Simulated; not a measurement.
# Electron–phonon coupling in Rb

Rb, tetragonal, space group I4/mmm (No. 139), with a = 5.639 Å and c = 5.445 Å. Computed with PBEsol: phonons by linear response on 3 × 3 × 3 wavevectors and couplings interpolated to a 16 × 16 × 16 mesh, at the computed lattice constants.

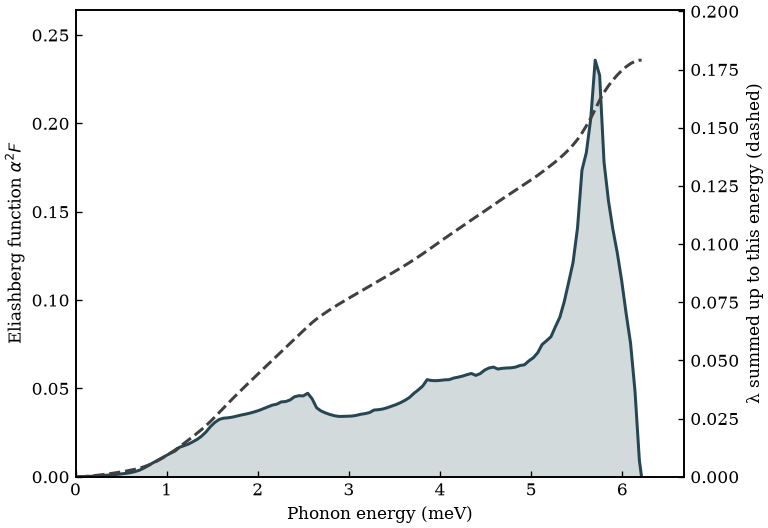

α²F counts the phonons at each energy, weighted by how strongly they scatter electrons at the Fermi level; λ is twice the integral of α²F(ω)/ω. The dashed line ends at λ = 0.18. Phonons under 3.6 meV supply half of it. The logarithmic mean of the phonon energies, weighted by the coupling, is 2.9 meV. Halving the mesh of the coupling within this run changes λ by 9 %, so it is settled no better than that.

This is not the usual form of Rb, which has the space group Im3̄m.

Cost of the run (DFPT phonons and electron-phonon coupling, PBEsol, Rb, 1 atom, k-mesh 9×9×9, cutoff 420 eV, q-mesh 3×3×3, dense mesh 16×16×16): 3.4 min of wall time on 4 threads of Arm Neoverse V2, shared host.
